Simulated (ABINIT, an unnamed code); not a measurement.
# BN (F-43m): response to strain, field and displacements, part 2 of 4

How stiff is BN (F-43m), and how do its ions respond?

ABINIT 10.8.3; DFT LDA, scalar-relativistic, plane waves, PseudoDojo norm-conserving pseudopotentials.

So far. Step 3 (Relaxing the cell and atoms): The volume changes by -3.6 % in this run and stands -3.6 % from the first cell. The relaxed cell has a = 3.582 Å (conventional setting).

### Step 6. Zone-centre response

The derivative of the wavefunctions by k comes first, since the response to a field is built on it; then the field and the displacements that symmetry doesn't supply are solved at q = 0. Strain perturbations add the elastic and piezoelectric tensors.

It reads the wavefunctions written in step 4.

dfpt_gamma.abi

```
ndtset 2

# common to the responses
getwfk_filepath "gso_WFK"
kptopt 2
nqpt 1
qpt 0.0 0.0 0.0
asr 0
chneut 0

# d/dk
rfelfd1 2
rfdir1 1 1 1
iscf1 -3
tolwfr1 1.0d-20

# displacements, field, strain
rfphon2 1
rfatpol2 1 2
rfdir2 1 1 1
rfelfd2 3
getddk2 1
rfstrs2 3
tolvrs2 1.0d-10
prtwf2 0

# basis, mesh and filling
ecut 51.0
ecutsm 3.0
ngkpt 8 8 8
nshiftk 4
shiftk 
    0.5 0.5 0.5
    0.5 0.0 0.0
    0.0 0.5 0.0
    0.0 0.0 0.5
istwfk *1
occopt 1
nband 4
nstep 100
diemac 9.0
prtebands 0
prtgsr 0
useylm 1

# cell and atoms
acell 4.78590593 4.78590593 4.78590593
rprim 
    -0.7071067812 0.0 0.7071067812
    0.0 0.7071067812 0.7071067812
    -0.7071067812 0.7071067812 0.0
ntypat 2
znucl 5 7
natom 2
typat 1 2
xred 
    0.0 0.0 0.0
    0.75 0.75 0.75
pp_dirpath "./pseudo"
pseudos "B.upf, N.upf"
```

On the command line:

```sh
OMP_NUM_THREADS=1 mpirun -n 4 abinit dfpt_gamma.abi > dfpt_gamma.log
```

Numbers of over 12 decimals in the logs are rounded to 6 here.

dfpt_gamma.abo, the main output file:

```text
[banners, grids, parts of the stress and lines that vanish by symmetry left out]
- input  file    -> dfpt_gamma.abi
- output file    -> dfpt_gamma.abo
- root for input  files -> dfpt_gammai
[...]
DATASET    1 : space group F-4 3 m (#216); Bravais cF (face-center cubic)
[...]
nfft =       32768          nkpt =        1024
[...]
DATASET    2 : space group F-4 3 m (#216); Bravais cF (face-center cubic)
[...]
nfft =       32768          nkpt =        1024
[...]
== DATASET  1 ==================================================================
[...]
cutoff_energies: {ecut:  51.0, pawecutdg:  -1.0, }
[...]
-  7.00000   5.00000  180309                  znucl, zion, pspdat
[...]
Perturbation : derivative vs k along direction   1
[...]
-ETOT  1  -21.114916547019     -2.111E+01 4.034E+01 0.000E+00
 ETOT  2  -21.181475551785     -6.656E-02 2.500E+00 0.000E+00
 ETOT  3  -21.181941717756     -4.662E-04 2.410E-03 0.000E+00
 ETOT  4  -21.181946474588     -4.757E-06 1.850E-05 0.000E+00
 ETOT  5  -21.181946532665     -5.808E-08 9.654E-08 0.000E+00
[...]
At SCF step   13   max residual=  9.97E-21 < tolwfr=  1.00E-20 =>converged.
[...]
Perturbation : derivative vs k along direction   2
[...]
-ETOT  1  -21.114916546757     -2.111E+01 4.034E+01 0.000E+00
[...]
At SCF step   13   max residual=  9.97E-21 < tolwfr=  1.00E-20 =>converged.
[...]
Perturbation : derivative vs k along direction   3
[...]
-ETOT  1  -21.114916546495     -2.111E+01 4.034E+01 0.000E+00
[...]
At SCF step   13   max residual=  9.97E-21 < tolwfr=  1.00E-20 =>converged.
[...]
1        1       1.1229336297    0.0000000000
     1        2      -0.5614668149   -0.0000000000
     1        3      -0.5614668149   -0.0000000000
     2        1      -0.5614668149   -0.0000000000
     2        2       1.1229336297    0.0000000000
     2        3       0.5614668149    0.0000000000
     3        1      -0.5614668149   -0.0000000000
     3        2       0.5614668149    0.0000000000
     3        3       1.1229336297    0.0000000000
[...]
== DATASET  2 ==================================================================
[...]
cutoff_energies: {ecut:  51.0, pawecutdg:  -1.0, }
[...]
Perturbation : displacement of atom   1   along direction   1
[...]
-ETOT  1   6.297497     -1.336E+02 7.385E-01 7.865E+02
[...]
At SCF step    9       vres2   =  2.89E-12 < tolvrs=  1.00E-10 =>converged.
[...]
Perturbation : displacement of atom   2   along direction   1
[...]
-ETOT  1   8.168366     -8.391E+02 3.938E+00 3.030E+03
[...]
At SCF step    9       vres2   =  6.05E-11 < tolvrs=  1.00E-10 =>converged.
[...]
Perturbation : homogeneous electric field along direction   1
[...]
-ETOT  1  -55.279313967055     -5.528E+01 7.137E+00 2.824E+03
[...]
At SCF step   10       vres2   =  3.96E-12 < tolvrs=  1.00E-10 =>converged.
[...]
-ETOT  1   3.859627     -1.001E+01 7.014E+01 4.406E+03
[...]
At SCF step    9       vres2   =  3.85E-12 < tolvrs=  1.00E-10 =>converged.
[...]
-ETOT  1   3.859088     -1.001E+01 7.014E+01 4.405E+03
[...]
-ETOT  1   3.860329     -1.001E+01 7.014E+01 4.407E+03
[...]
-ETOT  1   1.616500     -9.105E+00 5.178E+01 1.994E+03
[...]
-ETOT  1   1.616540     -9.105E+00 4.067E+01 1.994E+03
[...]
At SCF step    8       vres2   =  2.26E-12 < tolvrs=  1.00E-10 =>converged.
[...]
-ETOT  1   1.616457     -9.105E+00 2.197E+01 1.994E+03
[...]
ETOT  7   1.270264     -2.136E-11 6.420E-12 5.020E-10
 ETOT  8   1.270264     -3.375E-13 1.651E-13 2.196E-12
 At SCF step    8       vres2   =  2.20E-12 < tolvrs=  1.00E-10 =>converged.
[...]
Dielectric tensor, in cartesian coordinates,
[...]
1    4   1    4         4.5067380411        -0.0000000000
   1    4   2    4        -0.0000000000        -0.0000000000
   1    4   3    4        -0.0000000000        -0.0000000000
   2    4   1    4        -0.0000000000        -0.0000000000
   2    4   2    4         4.5067380411        -0.0000000000
   2    4   3    4         0.0000000000        -0.0000000000
   3    4   1    4        -0.0000000000        -0.0000000000
   3    4   2    4         0.0000000000        -0.0000000000
   3    4   3    4         4.5067380411        -0.0000000000
  Effective charges, in cartesian coordinates,
[...]
1    1   1    4         1.8784900526         0.0000000000
   2    1   1    4         0.0000000000         0.0000000000
   3    1   1    4        -0.0000000000         0.0000000000
   1    2   1    4        -1.8784900861         0.0000000000
   2    2   1    4        -0.0000000000         0.0000000000
[...]
Effective charges, in cartesian coordinates,
[...]
Rigid-atom elastic tensor , in cartesian coordinates,
[...]
Rigid-atom proper piezoelectric tensor, in cartesian coordinates,
[...]
2    4   2    6        -0.0172803528         0.0000000000
   2    4   3    6         0.0000000000         0.0000000000
   3    4   1    5         0.0000000000         0.0000000000
   3    4   2    5         0.0000000000         0.0000000000
   3    4   3    5         0.0000000000         0.0000000000
   3    4   1    6         0.0000000000         0.0000000000
   3    4   2    6         0.0000000000         0.0000000000
   3    4   3    6        -0.0172803528         0.0000000000
  Phonon wavevector (reduced coordinates) :  0.00000  0.00000  0.00000
 Phonon energies in Hartree :
[...]
Phonon frequencies in cm-1    :
-  1.494984E+00  1.494984E+00  1.494984E+00  1.068317E+03  1.068317E+03
-  1.068317E+03
  Phonon at Gamma, with non-analyticity in the
[...]
Phonon energies in Hartree :
[...]
Phonon frequencies in cm-1    :
-  1.494984E+00  1.494984E+00  1.494984E+00  1.068317E+03  1.068317E+03
-  1.300400E+03
  Phonon at Gamma, with non-analyticity in the
[...]
Phonon energies in Hartree :
[...]
Phonon frequencies in cm-1    :
-  1.494984E+00  1.494984E+00  1.494984E+00  1.068317E+03  1.068317E+03
-  1.300400E+03
  Phonon at Gamma, with non-analyticity in the
[...]
Phonon energies in Hartree :
[...]
Phonon frequencies in cm-1    :
-  1.494984E+00  1.494984E+00  1.494984E+00  1.068317E+03  1.068317E+03
-  1.300400E+03
[...]
fcart2     0.0000000000E+00  0.0000000000E+00  0.0000000000E+00
           strten2     0.0000000000E+00  0.0000000000E+00  0.0000000000E+00
================================================================================
```

Numbers from this step:

| Quantity | Value |
| --- | --- |
| miss of the charge sum rule | 3.35e-8 e |
| largest acoustic frequency at the zone centre before the sum rule | 1.49 cm⁻¹ |
| highest optical zone-centre mode (no LO-TO term) | 1068 cm⁻¹ |
| lowest optical zone-centre mode | 1068 cm⁻¹ |
| mean high-frequency dielectric constant | 4.507 |
| largest Born charge in size (third of the trace) | 1.879 e |

Born charge (rows field, columns displacement), before the sum rule (e), principal values of the symmetric part by kind of site:

| atom | atoms with these values | low | middle | high | mean |
| --- | --- | --- | --- | --- | --- |
| B1 | 1 | 1.88 | 1.88 | 1.88 | 1.88 |
| N2 | 1 | -1.88 | -1.88 | -1.88 | -1.88 |

In full for B1:

```
1.88 0.00 0.00
0.00 1.88 0.00
0.00 0.00 1.88
```

High-frequency dielectric tensor:

```
4.51 0.00 0.00
0.00 4.51 0.00
0.00 0.00 4.51
```

The acoustic modes at Γ come out as far as 1.5 cm⁻¹ from zero, where they should vanish, a small numerical error; the Born charges miss their sum rule by 3.4e-8 e, which is good.

### Step 7. Zone-centre analysis

anaddb reads the merged derivatives, imposes the acoustic sum rule and charge neutrality, and adds the LO-TO term along chosen directions. Relaxed-ion constants follow from the clamped ones, the internal strain and the force constants.

anaddb.abi

```
ddb_filepath "gamma_DDB"
output_file "anaddb.abo"
outdata_prefix "anaddb"
asr 1
chneut 1
enunit 2
eivec 1
nph1l 1
qph1l 0.0 0.0 0.0 1.0
dieflag 3
nph2l 3
qph2l 
    1.0 0.0 0.0 0.0
    0.0 0.0 1.0 0.0
    1.0 1.0 1.0 0.0
elaflag 3
instrflag 1
piezoflag 3
```

mrgddb.in

```
gamma_DDB
merged
2
dfpt_gammao_DS2_DDB
gso_DDB
```

On the command line:

```sh
mrgddb < mrgddb.in > mrgddb.log
OMP_NUM_THREADS=1 anaddb anaddb.abi > anaddb.log
```

anaddb.abo, the main output file:

```text
[banners, grids, parts of the stress and lines that vanish by symmetry left out]
-outvars_anaddb: echo values of input variables ----------------------

 Flags :
[...]
Dielectric Tensor and Effective Charges
[...]
Effective charge tensors after
[...]
Phonon wavevector (reduced coordinates) :  0.00000  0.00000  0.00000
 Phonon energies in Hartree :
[...]
Phonon energies in meV     :
-  0.000000E+00  0.000000E+00  0.000000E+00  1.324543E+02  1.324543E+02
-  1.324543E+02
 Phonon frequencies in cm-1    :
-  0.000000E+00  0.000000E+00  0.000000E+00  1.068316E+03  1.068316E+03
-  1.068316E+03
 Phonon frequencies in Thz     :
-  0.000000E+00  0.000000E+00  0.000000E+00  3.202732E+01  3.202732E+01
-  3.202732E+01
 Phonon energies in Kelvin  :
-  0.000000E+00  0.000000E+00  0.000000E+00  1.537069E+03  1.537069E+03
-  1.537069E+03
[...]
-  1  0.00000000E+00 -5.75031643E-06 -4.70152226E-03
-     0.00000000E+00  0.00000000E+00  0.00000000E+00
-  2  0.00000000E+00 -5.75031672E-06 -4.70152250E-03
-     0.00000000E+00  0.00000000E+00  0.00000000E+00
[...]
-  1  6.86403948E-07 -4.70152221E-03  5.75031646E-06
-     0.00000000E+00  0.00000000E+00  0.00000000E+00
-  2  6.86403983E-07 -4.70152245E-03  5.75031675E-06
-     0.00000000E+00  0.00000000E+00  0.00000000E+00
[...]
-  1  4.70152573E-03  6.86404205E-07  0.00000000E+00
-     0.00000000E+00  0.00000000E+00  0.00000000E+00
-  2  4.70152596E-03  6.86404240E-07  0.00000000E+00
-     0.00000000E+00  0.00000000E+00  0.00000000E+00
[...]
-  1  3.10292158E-07 -1.11080511E-06  5.35148649E-03
-     0.00000000E+00  0.00000000E+00  0.00000000E+00
-  2 -2.39496725E-07  8.57366767E-07 -4.13050556E-03
-     0.00000000E+00  0.00000000E+00  0.00000000E+00
[...]
-  1  2.01152459E-07 -5.35148649E-03 -1.11081677E-06
-     0.00000000E+00  0.00000000E+00  0.00000000E+00
-  2 -1.55258049E-07  4.13050557E-03  8.57375770E-07
-     0.00000000E+00  0.00000000E+00  0.00000000E+00
[...]
-  1  5.35148660E-03  2.01216862E-07 -3.10250398E-07
-     0.00000000E+00  0.00000000E+00  0.00000000E+00
-  2 -4.13050565E-03 -1.55307758E-07  2.39464492E-07
-     0.00000000E+00  0.00000000E+00  0.00000000E+00
[...]
-     1         -0.000000     0.000000     0.000000     0.000000
-     2         -0.000000     0.000000    -0.000000     0.000000
-     3         -0.000000    -0.000000     0.000000     0.000000
-     4          0.000153    -0.000547     2.634831     2.634831
-     5          0.000099    -2.634831    -0.000547     2.634831
-     6          2.634831     0.000099    -0.000153     2.634831
[...]
-   1     Real    0.0000E+00  0.0000E+00  0.0000E+00  0.0000E+00  0.0000E+00  0.0000E+00  0.0000E+00
[...]
-   2     Real    0.0000E+00  0.0000E+00  0.0000E+00  0.0000E+00  0.0000E+00  0.0000E+00  0.0000E+00
[...]
-   3     Real    0.0000E+00  0.0000E+00  0.0000E+00  0.0000E+00  0.0000E+00  0.0000E+00  0.0000E+00
[...]
-   4     Real    1.0666E-12  1.3669E-11  3.1726E-04 -3.8184E-12  1.8396E-08 -6.5854E-08  3.1726E-04
[...]
-   5     Real    4.4825E-13  3.1726E-04  1.3670E-11 -1.1925E-08 -2.4753E-12  6.5854E-08  3.1726E-04
[...]
-   6     Real    3.1726E-04  4.4854E-13  1.0663E-12  1.1929E-08 -1.8393E-08 -6.9158E-13  3.1726E-04
[...]
Phonon at Gamma, with non-analyticity in the
[...]
Phonon energies in Hartree :
[...]
Phonon energies in meV     :
-  0.000000E+00  0.000000E+00  0.000000E+00  1.324543E+02  1.324543E+02
-  1.612289E+02
 Phonon frequencies in cm-1    :
-  0.000000E+00  0.000000E+00  0.000000E+00  1.068316E+03  1.068316E+03
-  1.300399E+03
 Phonon frequencies in Thz     :
-  0.000000E+00  0.000000E+00  0.000000E+00  3.202732E+01  3.202732E+01
-  3.898498E+01
 Phonon energies in Kelvin  :
-  0.000000E+00  0.000000E+00  0.000000E+00  1.537069E+03  1.537069E+03
-  1.870984E+03
[...]
-  1  0.00000000E+00  5.77163412E-06  4.70152223E-03
-     0.00000000E+00  0.00000000E+00  0.00000000E+00
-  2  0.00000000E+00  5.77163441E-06  4.70152247E-03
-     0.00000000E+00  0.00000000E+00  0.00000000E+00
[...]
Phonon at Gamma, with non-analyticity in the
[...]
Phonon energies in Hartree :
[...]
Phonon energies in meV     :
-  0.000000E+00  0.000000E+00  0.000000E+00  1.324543E+02  1.324543E+02
-  1.612289E+02
 Phonon frequencies in cm-1    :
-  0.000000E+00  0.000000E+00  0.000000E+00  1.068316E+03  1.068316E+03
-  1.300399E+03
 Phonon frequencies in Thz     :
-  0.000000E+00  0.000000E+00  0.000000E+00  3.202732E+01  3.202732E+01
-  3.898498E+01
 Phonon energies in Kelvin  :
-  0.000000E+00  0.000000E+00  0.000000E+00  1.537069E+03  1.537069E+03
-  1.870984E+03
[...]
Phonon at Gamma, with non-analyticity in the
[...]
Phonon energies in Hartree :
[...]
Phonon energies in meV     :
-  0.000000E+00  0.000000E+00  0.000000E+00  1.324543E+02  1.324543E+02
-  1.612289E+02
 Phonon frequencies in cm-1    :
-  0.000000E+00  0.000000E+00  0.000000E+00  1.068316E+03  1.068316E+03
-  1.300399E+03
 Phonon frequencies in Thz     :
-  0.000000E+00  0.000000E+00  0.000000E+00  3.202732E+01  3.202732E+01
-  3.898498E+01
 Phonon energies in Kelvin  :
-  0.000000E+00  0.000000E+00  0.000000E+00  1.537069E+03  1.537069E+03
-  1.870984E+03
[...]
-  1  1.16817700E-06 -4.70152253E-03 -5.41019463E-06
-     0.00000000E+00  0.00000000E+00  0.00000000E+00
-  2  1.16820280E-06 -4.70152274E-03 -5.41016916E-06
-     0.00000000E+00  0.00000000E+00  0.00000000E+00
[...]
-  1  4.70152535E-03  1.16628638E-06  1.66884101E-06
-     0.00000000E+00  0.00000000E+00  0.00000000E+00
-  2  4.70152556E-03  1.16626071E-06  1.66881536E-06
-     0.00000000E+00  0.00000000E+00  0.00000000E+00
[...]
-  1  1.05877891E-03  3.14191071E-03 -4.20068962E-03
-     0.00000000E+00  0.00000000E+00  0.00000000E+00
-  2 -8.17210732E-04 -2.42506072E-03  3.24227145E-03
-     0.00000000E+00  0.00000000E+00  0.00000000E+00
[...]
-  1  4.23925228E-03 -3.03655557E-03 -1.20269670E-03
-     0.00000000E+00  0.00000000E+00  0.00000000E+00
-  2 -3.27203575E-03  2.34374313E-03  9.28292621E-04
-     0.00000000E+00  0.00000000E+00  0.00000000E+00
[...]
Direction                     Dielectric constant
[...]
Elastic Tensor (clamped ion) (unit:10^2GP):
[...]
Elastic Tensor (relaxed ion) (unit:10^2GP):
[...]
Calculation of the tensor related to piezoelectric effetc
[...]
Proper piezoelectric constants (clamped ion) (unit:c/m^2)
[...]
Increase cutoff energy or k-points sampling.
[...]
Proper piezoelectric constants (relaxed ion) (unit:c/m^2)
[...]
-0.00000000     -0.69980302      0.00000000
     -0.00000000      0.00000000     -0.69980302
-
```

This step gave:

```
miss of the charge sum rule          : 0 e
mean static dielectric constant      : 6.678
highest mode moved by the LO-TO term : 1300 cm⁻¹
```

No LO-TO term; unit eigenvectors of the mass-weighted matrix, from anaddb's displacements. The modes at Γ (shares of kinetic energy by element, %):

| mode | frequency (cm⁻¹) | symmetry | B % | N % |
| --- | --- | --- | --- | --- |
| 1 | 0.0 | acoustic | 44 | 56 |
| 2 | 0.0 | acoustic | 44 | 56 |
| 3 | 0.0 | acoustic | 44 | 56 |
| 4 | 1068.3 | T2 | 56 | 44 |
| 5 | 1068.3 | T2 | 56 | 44 |
| 6 | 1068.3 | T2 | 56 | 44 |

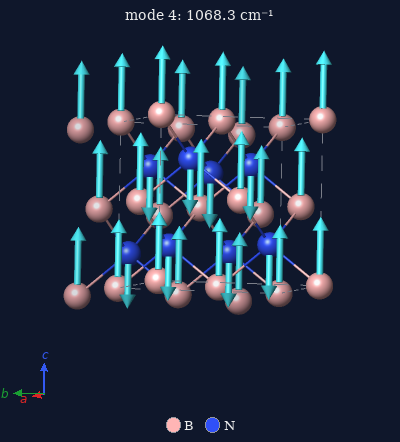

Displacement patterns of mode 4 at Γ; arrows are exaggerated. Bonds to atoms that aren't drawn are left out. 2×1×1 conventional cells are drawn. Some periodic images of atoms are drawn too.

Trace of the oscillator strength, degenerate modes summed. Lines of the infrared spectrum (strongest = 100):

| position (cm⁻¹) | lines merged | IR intensity, relative |
| --- | --- | --- |
| 1068 | 3 | 100 |

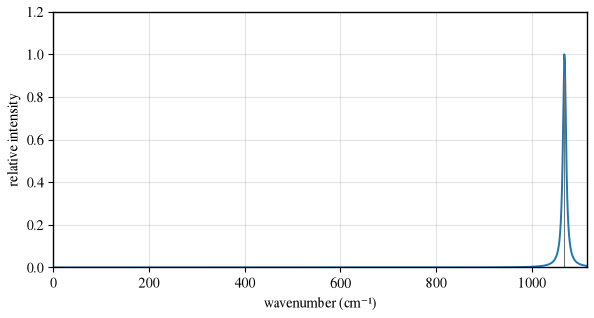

The infrared spectrum, broadened with Lorentzians of width 8 cm⁻¹; bars mark the lines.

Static dielectric tensor (ions relaxed, fixed cell):

```
6.68 0.00 0.00
0.00 6.68 0.00
0.00 0.00 6.68
```

C, clamped ions (GPa):

```
822.2 189.5 189.5   0.0   0.0   0.0
189.5 822.2 189.5   0.0   0.0   0.0
189.5 189.5 822.2   0.0   0.0   0.0
  0.0   0.0   0.0 482.1   0.0   0.0
  0.0   0.0   0.0   0.0 482.1   0.0
  0.0   0.0   0.0   0.0   0.0 482.1
```

C, relaxed ions (GPa):

```
822.2 189.5 189.5   0.0   0.0   0.0
189.5 822.2 189.5   0.0   0.0   0.0
189.5 189.5 822.2   0.0   0.0   0.0
  0.0   0.0   0.0 477.8   0.0   0.0
  0.0   0.0   0.0   0.0 477.8   0.0
  0.0   0.0   0.0   0.0   0.0 477.8
```

Piezoelectric e, clamped ions (C/m²). Tensor:

| field along | xx | yy | zz | yz | xz | xy |
| --- | --- | --- | --- | --- | --- | --- |
| x | 0 | 0 | 0 | -0.9887 | 0 | 0 |
| y | 0 | 0 | 0 | 0 | -0.9887 | 0 |
| z | 0 | 0 | 0 | 0 | 0 | -0.9887 |

Piezoelectric e, relaxed ions (C/m²). Tensor:

| field along | xx | yy | zz | yz | xz | xy |
| --- | --- | --- | --- | --- | --- | --- |
| x | 0 | 0 | 0 | -0.6998 | 0 | 0 |
| y | 0 | 0 | 0 | 0 | -0.6998 | 0 |
| z | 0 | 0 | 0 | 0 | 0 | -0.6998 |

The rule moves no optical mode by more than 0.1 cm⁻¹.

(Part 2 of 4 ends here.)

[Host names and launcher messages were left out of these logs when they were recorded.]

[Logs are printed without paths, hosts, clocks, repeated set-up lines and the standing remarks that a program may print on its own settings, such as how far it seeks lower states.]

[Hosts, paths, dates, database ids (printed as entryN), source tags and the programs' standing remarks are cut or masked in the printed files.]
